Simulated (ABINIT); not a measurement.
WSe2 (P6_3/mmc), treated twice.

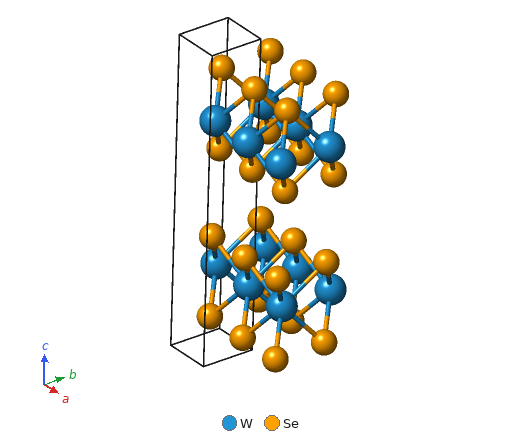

The structure (tungsten blue, selenium orange). 3×2×1 cells are drawn.

The database entry behind the starting cell differs from later determinations by our own check (a about 0.2 % long), so it need not match the best structure at ambient conditions.

```
W Se
1.0
     3.29000    0.00000    0.00000
    -1.64500    2.84922    0.00000
     0.00000    0.00000   12.97000
W Se
2 4
Direct
  0.33333 0.66667 0.25000
  0.66667 0.33333 0.75000
  0.33333 0.66667 0.62100
  0.66667 0.33333 0.12100
  0.33333 0.66667 0.87900
  0.66667 0.33333 0.37900
```

The cell and positions come from the Crystallography Open Database and are kept as given unless a step says otherwise. Spin-orbit coupling is left out unless a run names it.

The first (ABINIT, G0W0 on PBE, norm-conserving files, 3×3×1 mesh, 174 bands, screening to 106.1 eV, Godby-Needs plasmon pole) moved the gap on the mesh from 1.33 eV to 1.90 eV.

**Question.** What gap does the second give (ABINIT, evGW on PBE, norm-conserving files, 3×3×1 mesh, 174 bands, screening to 106.1 eV, Godby-Needs plasmon pole, carried to self-consistency)?

2.03 eV, that is +0.13 eV from the first. Updating W too weakens the screening and widens the gap further.

A denser mesh or path gives a starting gap of 0.98 eV: the GW mesh misses a band edge, so its gaps are not the fundamental one.

The 3×3×1 mesh is coarse for this cell, which bears on the long-range parts of exchange and screening.

Wall times in the study that this comes from, which may hold more runs than are used here (ABINIT, PBE, WSe2, 6 atoms, cutoff 58 Ha), on shared hosts:

| run | k-mesh | bands | screening cutoff | frequencies | hardware | runs | wall time |
| --- | --- | --- | --- | --- | --- | --- | --- |
| SCF | 6×6×2 | – | – | – | 4 MPI ranks of Arm Neoverse V2 | 1 | 4.2 min |
| states at fixed density | 3×3×1 | 190 | – | – | 3 MPI ranks of Arm Neoverse V2 | 1 | 2.5 min |
| screening | 3×3×1 | 174 | 3.9 Ha | plasmon pole | 4 MPI ranks of Arm Neoverse V2 | 1 | 1.8 min |
| G0W0 self-energy | 3×3×1 | 174 | 3.9 Ha | plasmon pole | 4 MPI ranks of Arm Neoverse V2 | 1 | 13 s |
| screening, one cycle | 3×3×1 | 174 | 3.9 Ha | plasmon pole | 4 MPI ranks of Arm Neoverse V2 | 4 | 23 to 90 s each |
| evGW self-energy, one cycle | 3×3×1 | 174 | 3.9 Ha | plasmon pole | 4 MPI ranks of Arm Neoverse V2 | 2 | 66 s each |

Each time is that of one step. Some steps read the files of earlier runs, which need not all be listed here.

[Paths, hosts, dates, memory and timing lines, banners, echoed tables and standing remarks are left out of the program output.]

[Logs are printed without paths, hosts, clocks, repeated set-up lines and the standing remarks that a program may print on its own settings, such as how far it seeks lower states.]

[Runs of the session that timed out or met a known fault of the program may be left out.]

[Hosts, paths, dates, database ids (printed as entryN), source tags and the programs' standing remarks are cut or masked in the printed files.]

[G0W0 gaps are taken among the corrected bands and points alone; a level outside them can change the order at an edge.]

[Where the unnamed code stands beside ABINIT at settings called matched, ABINIT's density can come from a denser mesh and the files from another edition; pairs whose starting gaps differed by over 0.03 eV were left out, so agreement reads better than it is.]
